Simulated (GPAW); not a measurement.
**Near-edge structure at the In K edge of InHO2 (Pnnm)**

Aim: the near-edge shape at the In K edge of InHO2 (Pnnm), and what the core hole does to it.

Main program and level: GPAW 26.7.0; X-ray absorption from dipole matrix elements to empty bands, plane-wave PAW LDA.

## (1) The starting structure

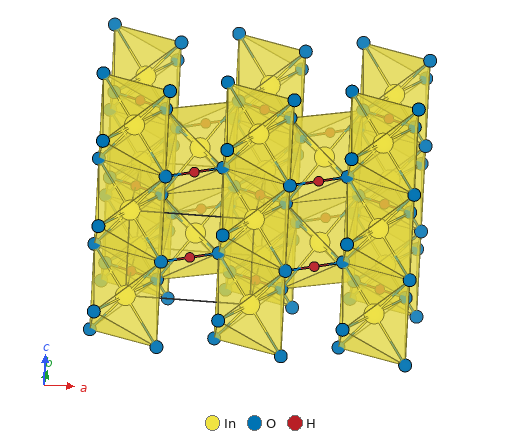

Start, viewed slightly off an axis; indium yellow, oxygen blue, hydrogen red. 2×1×2 cells are drawn. Some periodic images of atoms are drawn too.

Coordinates:

```xyz
8
Lattice="4.5239 0.0000 0.0000 0.0000 5.2806 0.0000 0.0000 0.0000 3.2885" Properties=species:S:1:pos:R:3 pbc="T T T"
In    0.0000    0.0000    0.0000
In    2.2620    2.6403    1.6443
O     3.5271    3.3301    0.0000
O     0.9968    1.9505    0.0000
O     3.2588    0.6898    1.6443
O     1.2651    4.5908    1.6443
H     0.0000    2.6403    0.0000
H     2.2620    0.0000    1.6443
```

## (2) Ground state of the crystal

A plain self-consistent run shows whether there is a gap, which decides the set-up of the core-hole run.

File scf.py:

```python
import numpy as np
from ase import Atoms
from ase.parallel import parprint, paropen
from gpaw import GPAW, PW, FermiDirac, Mixer, MixerDif, setup_paths
from gpaw.test import gen
setup_paths.insert(0, '.')
gen('In', name='nch1s', xcname='LDA', corehole=(1, 0, 0), write_xml=True)
from gpaw.mpi import world
world.barrier()

atoms = Atoms('In2O4H2',
    cell=[[4.52393272, 0, 0],
     [0, 5.28057867, 0],
     [0, 0, 3.28850539]],
    scaled_positions=[[0, 0, 0],
     [0.5, 0.5, 0.5],
     [0.77965593, 0.63063137, 0],
     [0.22034407, 0.36936863, 0],
     [0.72034407, 0.13063137, 0.5],
     [0.27965593, 0.86936863, 0.5],
     [0, 0.5, 0],
     [0.5, 0, 0.5]],
    pbc=True)
atoms.calc = calc = GPAW(legacy_gpaw=True, mode=PW(500), xc='LDA', setups={0: 'nch1s'},
    kpts={'size': (6, 5, 8), 'gamma': True}, occupations=FermiDirac(0.05),
    charge=0, mixer=Mixer(0.1, 5, 50), maxiter=150,
    convergence={'density': 0.0001}, txt='scf.txt')
energy = atoms.get_potential_energy() + calc.get_reference_energy()
ef = calc.get_fermi_level()
out = dict(energy=energy, fermi=ef, forces=atoms.get_forces().tolist())
parprint(f'all-electron energy {energy:.4f} eV, Fermi level {ef:.4f} eV')
ev = np.array([[calc.get_eigenvalues(k, s) for k in range(len(calc.get_ibz_k_points()))] for s in range(calc.get_number_of_spins())])
out['homo'], out['lumo'], out['counts'] = ev[ev < ef].max(), ev[ev > ef].min(), sorted(set((ev < ef).sum((0, 2)).tolist()))
out['filled'] = (ev[:, 0] < ef).sum(1).tolist()
import json
with paropen('out.json', 'w') as f:
    json.dump(out, f)
```

Run with:

```sh
OMP_NUM_THREADS=1 mpirun -n 4 gpaw python scf.py
```

Numbers of over 12 decimals in the logs are rounded to 6 here.

The program printed:

```text
Input parameters:
  convergence: {density: 0.0001}
  kpts: {gamma: True,
         size: (6, 5, 8)}
  maxiter: 150
  mixer: {backend: pulay,
          beta: 0.1,
          method: separate,
          nmaxold: 5,
          weight: 50}
  mode: {ecut: 500.0,
         name: pw}
  occupations: {fixmagmom: False,
                name: fermi-dirac,
                width: 0.05}
  setups: {0: nch1s}

Initialize ...

[... PAW data sets ...]

Reference energy: -327804.471033  # eV

Spin-paired calculation

[... convergence settings ...]
Symmetries present (total): 4
  [... symmetry matrices ...]

240 k-points: 6 x 5 x 8 Monkhorst-Pack grid + [1/12,0.000000,1/16]
80 k-points in the irreducible part of the Brillouin zone
       k-points in crystal coordinates                weights
   0:     0.00000000    0.00000000    0.00000000          1/240
   1:     0.00000000    0.00000000    0.12500000          2/240
   2:     0.00000000    0.00000000    0.25000000          2/240
   3:     0.00000000    0.00000000    0.37500000          2/240
   4:     0.00000000    0.00000000    0.50000000          1/240
   5:     0.00000000    0.20000000    0.00000000          2/240
   6:     0.00000000    0.20000000    0.12500000          4/240
   7:     0.00000000    0.20000000    0.25000000          4/240
   8:     0.00000000    0.20000000    0.37500000          4/240
   9:     0.00000000    0.20000000    0.50000000          2/240
          ...
  79:     0.50000000    0.40000000    0.50000000          2/240

Wave functions: Plane wave expansion
  Cutoff energy: 500.000 eV
  Number of coefficients (min, max): 1968, 2028
  Pulay-stress correction: 0.000000 eV/Ang^3 (de/decut=0.000000)
  Using FFTW library
  Wavefunction extrapolation:
    Improved wavefunction reuse through dual PAW basis

Occupation numbers: Fermi-Dirac:
  width: 0.0500  # eV

Eigensolver
   Davidson(niter=2)

Densities:
  Coarse grid: 24*28*18 grid
  Fine grid: 48*56*36 grid
  Total Charge: 0.000000

Density mixing:
  Method: separate
  Backend: pulay
  Linear mixing parameter: 0.1
  old densities: 5
  Width of damping distribution: 1.1
  Damping of long wavelength oscillations: 50

[... Hamiltonian set-up ...]
Number of atoms: 8
Number of atomic orbitals: 36
Number of bands in calculation: 36
Number of valence electrons: 52
Bands to converge: occupied

... initialized

Initializing position-dependent things.

Density initialized from atomic densities
Creating initial wave functions:
  36 bands from LCAO basis set

Positions:
   0 In     0.000000    0.000000    0.000000    ( 0.0000,  0.0000,  0.0000)
   1 In     2.261966    2.640289    1.644253    ( 0.0000,  0.0000,  0.0000)
   2 O      3.527111    3.330099    0.000000    ( 0.0000,  0.0000,  0.0000)
   3 O      0.996822    1.950480    0.000000    ( 0.0000,  0.0000,  0.0000)
   4 O      3.258788    0.689809    1.644253    ( 0.0000,  0.0000,  0.0000)
   5 O      1.265145    4.590769    1.644253    ( 0.0000,  0.0000,  0.0000)
   6 H      0.000000    2.640289    0.000000    ( 0.0000,  0.0000,  0.0000)
   7 H      2.261966    0.000000    1.644253    ( 0.0000,  0.0000,  0.0000)

Unit cell:
           periodic     x           y           z      points  spacing
  1. axis:    yes    4.523933    0.000000    0.000000    24     0.1885
  2. axis:    yes    0.000000    5.280579    0.000000    28     0.1886
  3. axis:    yes    0.000000    0.000000    3.288505    18     0.1827

  Lengths:   4.523933   5.280579   3.288505
  Angles:   90.000000  90.000000  90.000000

Effective grid spacing dv^(1/3) = 0.1866

iter:   1   -52.954462
iter:   2   -50.471905   -1.17  -0.93
iter:   3   -47.999509   -0.72  -1.04
iter:   4   -47.894932   -2.43  -1.41
iter:   5   -47.860724   -2.73  -1.77
iter:   6   -47.862564   -3.21  -2.59
iter:   7   -47.854890c  -3.85  -2.41
iter:   8   -47.854696c  -4.67  -3.02
iter:   9   -47.854784c  -5.17  -3.35
iter:  10   -47.854650c  -5.45  -3.38
iter:  11   -47.854654c  -6.13  -4.03c
iter:  12   -47.854648c  -6.50  -4.03c
iter:  13   -47.854648c  -8.26c -4.65c

Converged after 13 iterations.

Dipole moment: (0.000000, -0.000000, -0.000000) |e|*Ang

Energy contributions relative to reference atoms: (reference = -327804.471033)

Kinetic:        +72.510867
Potential:      -66.543632
External:        +0.000000
XC:             -53.835079
Entropy (-ST):   -0.000000
Local:           +0.013197
SIC:             +0.000000
--------------------------
Free energy:    -47.854648
Extrapolated:   -47.854648

Showing only first 2 kpts
 Kpt  Band  Eigenvalues  Occupancy
  0    24      4.34986    2.00000
  0    25      4.41953    2.00000
  0    26      6.31809    0.00000
  0    27     11.04566    0.00000

  1    24      4.10439    2.00000
  1    25      4.30215    2.00000
  1    26      7.04508    0.00000
  1    27     11.27695    0.00000

Fermi level: 5.44552

Gap: 1.899 eV
Transition (v -> c):
  (s=0, k=0, n=25, [0.00, 0.00, 0.00]) -> (s=0, k=0, n=26, [0.00, 0.00, 0.00])
No difference between direct/indirect transitions

Forces in eV/Ang:
  0 In    0.00000    0.00000    0.00000
  1 In    0.00000    0.00000    0.00000
  2 O    -0.16642    0.09127    0.00000
  3 O     0.16642   -0.09127    0.00000
  4 O     0.16642    0.09127    0.00000
  5 O    -0.16642   -0.09127    0.00000
  6 H     0.00000    0.00000    0.00000
  7 H     0.00000    0.00000    0.00000
Scalar-relativistic atomic LDA calculation for In (Indium, Z=49)
Core hole in 1s state (1s occupation: 2.0)
750 radial gridpoints.
|------------------------------------------------|
|------------------------------------------------|
[... the atom generator's iteration count ...]

Energy contributions:
-------------------------
Kinetic:    +6115.706985
XC:          -154.227029
Potential: -11835.281838
-------------------------
Total:      -5873.801881

state      eigenvalue         ekin         rmax
-----------------------------------------------
1s^2.0 : -1017.581163  1293.631098        0.019
2s^2.0 :  -152.446255   268.061049        0.109
2p^6.0 :  -137.031768   255.000706        0.087
3s^2.0 :   -28.909165    75.654698        0.316
3p^6.0 :   -23.842856    70.276235        0.309
3d^10.0:   -15.913640    63.755979        0.258
4s^2.0 :    -4.386138    20.023956        0.769
4p^6.0 :    -2.868927    16.821852        0.815
4d^10.0:    -0.688051    10.519707        0.931
5s^2.0 :    -0.311406     2.273089        2.145
5p^1.0 :    -0.099218     1.069591        2.831
-----------------------------------------------
(units: Bohr and Hartree)

Generating PAW setup
Kinetic energy of the core from tauc = 6169.397022
Cutoffs:
rc(s)=2.240
rc(p)=2.350
rc(d)=2.170
rc(vbar)=2.230
rc(comp)=2.150
rc(nct)=2.350

Kinetic energy of the core states: 6004.894149
Charge: 0.0
Core electrons: 36.0
Valence electrons: 13.0
Pseudo-core charge: 0.566428
Shape function alpha=2.163
Pseudo-electron charge 6.831912
state    eigenvalue         norm
--------------------------------
5s(2) :    -0.311406     1.087807
*s    :     0.688594
5p(1) :    -0.099218     1.008179
*p    :     0.900782
4d(10):    -0.688051     0.308169
*d    :     0.311949
--------------------------------

Diagonalizing with gridspacing h=0.050

state   all-electron     PAW
-------------------------------
5s:      -0.311406    -0.312130
5p:      -0.099218    -0.099945
4d:      -0.688051    -0.689005
*f:                    0.063553
-------------------------------
all-electron energy -327852.3257 eV, Fermi level 5.4455 eV
```

It took 24 s on 4 MPI ranks of Arm Neoverse V2, shared host; peak memory 0.24 GiB.

The mesh shows a gap of 1.90 eV, so the hole is first treated in a charged cell, without the excited electron.

## (3) Spectrum without a core hole, In atom 1

This cheap baseline ignores the attraction of the hole: it shows the absorber's empty states as they are in the ground state. The data set with a hole of occupation 0 only carries the core orbital.

The absorber has 6 O at 2.19 Å (octahedral, site symmetry 2/m).

File xas.py:

```python
import numpy as np
from ase import Atoms
from ase.parallel import parprint, paropen
from gpaw import GPAW, PW, FermiDirac, Mixer, MixerDif, setup_paths
from gpaw.test import gen
setup_paths.insert(0, '.')
gen('In', name='nch1s', xcname='LDA', corehole=(1, 0, 0), write_xml=True)
from gpaw.mpi import world
world.barrier()

atoms = Atoms('In2O4H2',
    cell=[[4.52393272, 0, 0],
     [0, 5.28057867, 0],
     [0, 0, 3.28850539]],
    scaled_positions=[[0, 0, 0],
     [0.5, 0.5, 0.5],
     [0.77965593, 0.63063137, 0],
     [0.22034407, 0.36936863, 0],
     [0.72034407, 0.13063137, 0.5],
     [0.27965593, 0.86936863, 0.5],
     [0, 0.5, 0],
     [0.5, 0, 0.5]],
    pbc=True)
atoms.calc = calc = GPAW(legacy_gpaw=True, mode=PW(500), xc='LDA', setups={0: 'nch1s'},
    kpts={'size': (6, 5, 8), 'gamma': True}, occupations=FermiDirac(0.02),
    charge=0, mixer=Mixer(0.1, 5, 50), maxiter=150,
    convergence={'density': 0.0001}, txt='scf.txt')
energy = atoms.get_potential_energy() + calc.get_reference_energy()
ef = calc.get_fermi_level()
out = dict(energy=energy, fermi=ef, forces=atoms.get_forces().tolist())
parprint(f'all-electron energy {energy:.4f} eV, Fermi level {ef:.4f} eV')
ev = np.array([[calc.get_eigenvalues(k, s) for k in range(len(calc.get_ibz_k_points()))] for s in range(calc.get_number_of_spins())])
out['homo'], out['lumo'], out['counts'] = ev[ev < ef].max(), ev[ev > ef].min(), sorted(set((ev < ef).sum((0, 2)).tolist()))
out['filled'] = (ev[:, 0] < ef).sum(1).tolist()

from ase.units import Ha
from gpaw.xas import dipole_matrix_elements
nb = int(calc.get_number_of_electrons() / 2) + 50
top, nb = nb, nb + 8 + nb // 12
nscf = calc.fixed_density(kpts={'size': (4, 4, 6), 'gamma': True}, nbands=nb,
    convergence={'bands': top, 'eigenstates': 1e-5}, maxiter=60, txt='nscf.txt')
cell = atoms.cell.array
ops = [cell.T @ U.T @ np.linalg.inv(cell.T) for U in nscf.wfs.kd.symmetry.op_scc]
filled = [26]  # bands filled in the ground state, by spin
E = np.arange(-25, 34, 0.1)
fwhm = np.interp(E, [4, 25], [7.91, 7.91])
Y, X, zero, highest = 0, 0, 1e9, 1e9
for spin in range(nscf.get_number_of_spins()):
    wfs = nscf.wfs
    A = dipole_matrix_elements(wfs.setups[0])
    eps = np.zeros((wfs.kd.nibzkpts, nb))
    d = np.zeros((3, A.shape[1], wfs.kd.nibzkpts, nb), complex)
    for kpt in wfs.kpt_u:
        if kpt.s == spin and 0 in kpt.P_ani:
            eps[kpt.k] = kpt.eps_n * Ha
            d[:, :, kpt.k] = (kpt.weight * wfs.nspins / 2) ** 0.5 * np.inner(A, kpt.P_ani[0])
    world.sum(eps)
    world.sum(d)
    T = np.einsum('amkn,bmkn->abkn', d, d.conj()).real
    T = sum(np.einsum('ai,ijkn,bj->abkn', R, T, R) for R in ops) / len(ops)
    empty = np.ones_like(eps, bool) & (np.arange(nb) >= filled[spin])
    zero, highest = min(zero, eps[empty].min()), min(highest, eps[:, top - 1].min())
    lines = [(eps, T, empty)] if spin == 0 else lines + [(eps, T, empty)]
for eps, T, empty in lines:
    f = np.einsum('aakn->akn', T).reshape(3, -1)
    x = eps.ravel() - zero
    w = np.interp(x, E, fwhm) / 2.35482
    g = np.exp(-0.5 * ((E[:, None] - x) / w) ** 2) / (w * (2 * np.pi) ** 0.5)
    Y = Y + (f * empty.ravel()) @ g.T
    X = X + (f * ~empty.ravel()) @ g.T
out.update(E=E.round(2).tolist(), xas=Y.tolist(), xes=X.tolist(), zero=zero, valid=highest - zero, nk=len(eps), nb=nb)
for i in range(0, len(E), 10):
    parprint(f'{E[i]:7.2f}', *(f'{v:10.3e}' for v in Y[:, i]))
import json
with paropen('out.json', 'w') as f:
    json.dump(out, f)
```

Run with:

```sh
OMP_NUM_THREADS=1 mpirun -n 4 gpaw python xas.py
```

The program printed:

```text
Input parameters:
  convergence: {density: 0.0001}
  kpts: {gamma: True,
         size: (6, 5, 8)}
  maxiter: 150
  mixer: {backend: pulay,
          beta: 0.1,
          method: separate,
          nmaxold: 5,
          weight: 50}
  mode: {ecut: 500.0,
         name: pw}
  occupations: {fixmagmom: False,
                name: fermi-dirac,
                width: 0.02}
  setups: {0: nch1s}

Initialize ...

[...]
*d    :     0.311949
--------------------------------

Diagonalizing with gridspacing h=0.050

state   all-electron     PAW
-------------------------------
5s:      -0.311406    -0.312130
5p:      -0.099218    -0.099945
4d:      -0.688051    -0.689005
*f:                    0.063553
-------------------------------
all-electron energy -327852.3257 eV, Fermi level 4.9197 eV
[...]
32.00  1.330e-08  1.244e-08  1.156e-08
  33.00  1.316e-08  1.243e-08  1.129e-08
[key lines of the parts left out:]
Converged after 13 iterations.
Dipole moment: (0.000000, -0.000000, -0.000000) |e|*Ang
Free energy:    -47.854648
Fermi level: 4.91972
```

Elapsed: 47 s, on 4 MPI ranks; peak memory 0.32 GiB; 3.1 min of CPU time.

The In K spectrum, In atom 1, no core hole (energy from the lowest empty level; intensity scaled to a mean of 1 over the first 20 eV; polarised curves are means over the symmetry-equivalent atoms):

```csv
E (eV),isotropic,ε ∥ x,ε ∥ y,ε ∥ z
-2.0,0.03,0.04,0.03,0.02
-0.5,0.08,0.10,0.08,0.06
1.0,0.17,0.21,0.18,0.13
2.5,0.34,0.40,0.35,0.26
4.0,0.57,0.65,0.60,0.47
5.5,0.87,0.94,0.90,0.77
7.0,1.18,1.21,1.20,1.13
8.5,1.42,1.40,1.41,1.46
10.0,1.54,1.47,1.49,1.67
11.5,1.53,1.44,1.46,1.68
13.0,1.40,1.32,1.35,1.52
14.5,1.23,1.17,1.24,1.27
16.0,1.06,1.02,1.13,1.04
17.5,0.94,0.91,1.02,0.88
19.0,0.86,0.84,0.92,0.82
20.5,0.81,0.79,0.83,0.80
22.0,0.77,0.77,0.75,0.79
23.5,0.74,0.76,0.69,0.78
25.0,0.72,0.74,0.65,0.76
26.5,0.69,0.73,0.63,0.71
28.0,0.66,0.70,0.62,0.66
29.5,0.63,0.67,0.60,0.61
31.0,0.60,0.64,0.60,0.57
```

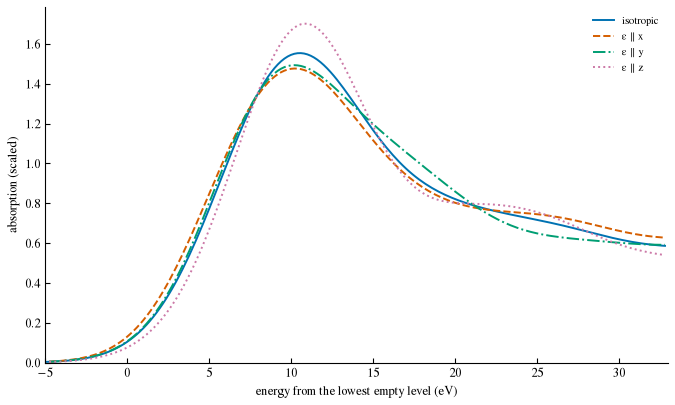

The In K edge, In atom 1, no core hole: main maxima at 10.6 eV.

Main maxima below 30 eV (height): 10.6 eV (1.55). A K edge sees empty p states on the absorber.

The same matrix elements for filled bands give the In K emission of In atom 1 (ground-state approximation; energy from the lowest empty level, largest value 1):

```
E (eV)  emission
 -24.0      0.03
 -22.5      0.05
 -21.0      0.07
 -19.5      0.09
 -18.0      0.10
 -16.5      0.09
 -15.0      0.08
 -13.5      0.09
 -12.0      0.15
 -10.5      0.27
  -9.0      0.46
  -7.5      0.70
  -6.0      0.91
  -4.5      1.00
  -3.0      0.92
  -1.5      0.71
   0.0      0.46
   1.5      0.25
   3.0      0.11
```

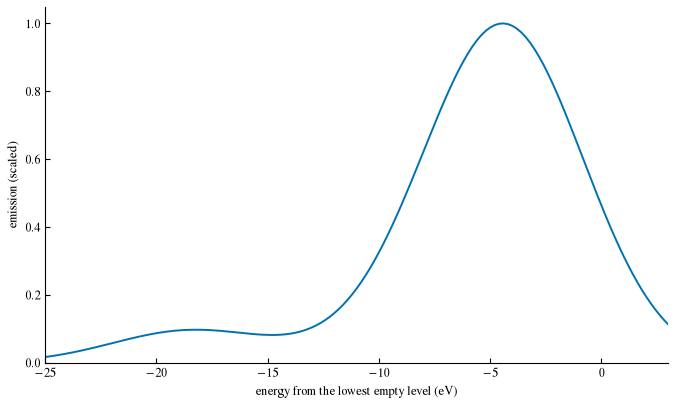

X-ray emission from the filled bands.

Emission maxima: -4.4 eV (1.00).

## (4) Reference energy of the supercell

The photon energy needs a difference of total energies, so the cell and mesh of the coming hole run are first run without a hole.

Changes to scf.py since step 2:

```diff
@@ -10,17 +10,41 @@
 
-atoms = Atoms('In2O4H2',
-    cell=[[4.52393272, 0, 0],
-     [0, 5.28057867, 0],
-     [0, 0, 3.28850539]],
+atoms = Atoms('In8O16H8',
+    cell=[[-4.52393272, 5.28057867, 0],
+     [-4.52393272, -5.28057867, 0],
+     [4.52393272, 0, 6.57701078]],
     scaled_positions=[[0, 0, 0],
-     [0.5, 0.5, 0.5],
-     [0.77965593, 0.63063137, 0],
-     [0.22034407, 0.36936863, 0],
-     [0.72034407, 0.13063137, 0.5],
-     [0.27965593, 0.86936863, 0.5],
-     [0, 0.5, 0],
-     [0.5, 0, 0.5]],
+     [0.5, 0.5, 0],
+     [0.25, 0.25, 0.5],
+     [0.75, 0.75, 0.5],
+     [0.125, 0.625, 0.25],
+     [0.625, 0.125, 0.25],
+     [0.375, 0.875, 0.75],
+     [0.875, 0.375, 0.75],
+     [0.92548772, 0.29485635, 0],
+     [0.42548772, 0.79485635, 0],
+     [0.17548772, 0.54485635, 0.5],
+     [0.67548772, 0.04485635, 0.5],
+     [0.07451228, 0.70514365, 0],
+     [0.57451228, 0.20514365, 0],
+     [0.32451228, 0.95514365, 0.5],
+     [0.82451228, 0.45514365, 0.5],
+     [0.83014365, 0.69951228, 0.25],
+     [0.33014365, 0.19951228, 0.25],
+     [0.08014365, 0.94951228, 0.75],
+     [0.58014365, 0.44951228, 0.75],
+     [0.41985635, 0.55048772, 0.25],
+     [0.91985635, 0.05048772, 0.25],
+     [0.66985635, 0.80048772, 0.75],
+     [0.16985635, 0.30048772, 0.75],
+     [0.25, 0.75, 0],
+     [0.75, 0.25, 0],
+     [0.5, 0, 0.5],
+     [0, 0.5, 0.5],
+     [0.875, 0.875, 0.25],
+     [0.375, 0.375, 0.25],
+     [0.125, 0.125, 0.75],
+     [0.625, 0.625, 0.75]],
     pbc=True)
 atoms.calc = calc = GPAW(legacy_gpaw=True, mode=PW(500), xc='LDA', setups={0: 'nch1s'},
-    kpts={'size': (6, 5, 8), 'gamma': True}, occupations=FermiDirac(0.05),
+    kpts={'size': (3, 3, 3), 'gamma': True}, occupations=FermiDirac(0.02),
     charge=0, mixer=Mixer(0.1, 5, 50), maxiter=150,
```

Run with:

```sh
OMP_NUM_THREADS=1 mpirun -n 4 gpaw python scf.py
```

The program printed:

```text
Input parameters:
  convergence: {density: 0.0001}
  kpts: {gamma: True,
         size: (3, 3, 3)}
  maxiter: 150
  mixer: {backend: pulay,
          beta: 0.1,
          method: separate,
          nmaxold: 5,
          weight: 50}
  mode: {ecut: 500.0,
         name: pw}
  occupations: {fixmagmom: False,
                name: fermi-dirac,
                width: 0.02}
  setups: {0: nch1s}

Initialize ...

[...]
warnings.warn(
<dir> UserWarning: Using symmetrized grid: (42,42,42).

  warnings.warn('Using symmetrized grid: ({},{},{}).\n'.format(*N_c))
<dir> UserWarning: Using symmetrized grid: (42,42,42).

  warnings.warn('Using symmetrized grid: ({},{},{}).\n'.format(*N_c))
<dir> UserWarning: Using symmetrized grid: (42,42,42).

  warnings.warn('Using symmetrized grid: ({},{},{}).\n'.format(*N_c))
all-electron energy -1311409.3101 eV, Fermi level 4.9398 eV
[key lines of the parts left out:]
Converged after 13 iterations.
Dipole moment: (-0.000000, 0.000000, -0.000000) |e|*Ang
Free energy:   -191.425957
Fermi level: 4.93975
```

The job ended after 96 s (4 MPI ranks; peak memory 0.41 GiB).

Reference energy: -1311409.310 eV with the cores included.

(Continued in part 2 of 3.)

[Banner, clock and machine lines of the logs are left out without a mark of their own.]

[Logs are printed without paths, hosts, clocks, repeated set-up lines and the standing remarks that a program may print on its own settings, such as how far it seeks lower states.]

[Hosts, paths, dates, database ids (printed as entryN), source tags and the programs' standing remarks are cut or masked in the printed files.]

[Lists of maxima count a maximum above −3 eV only where it reaches 4 % of the highest in the window and stands out from its surroundings by 2 % of it (1.5 % where it reaches 55 %); shoulders and weaker maxima are passed over, and of the rest the first, up to two pre-edge ones and the few strongest are named.]
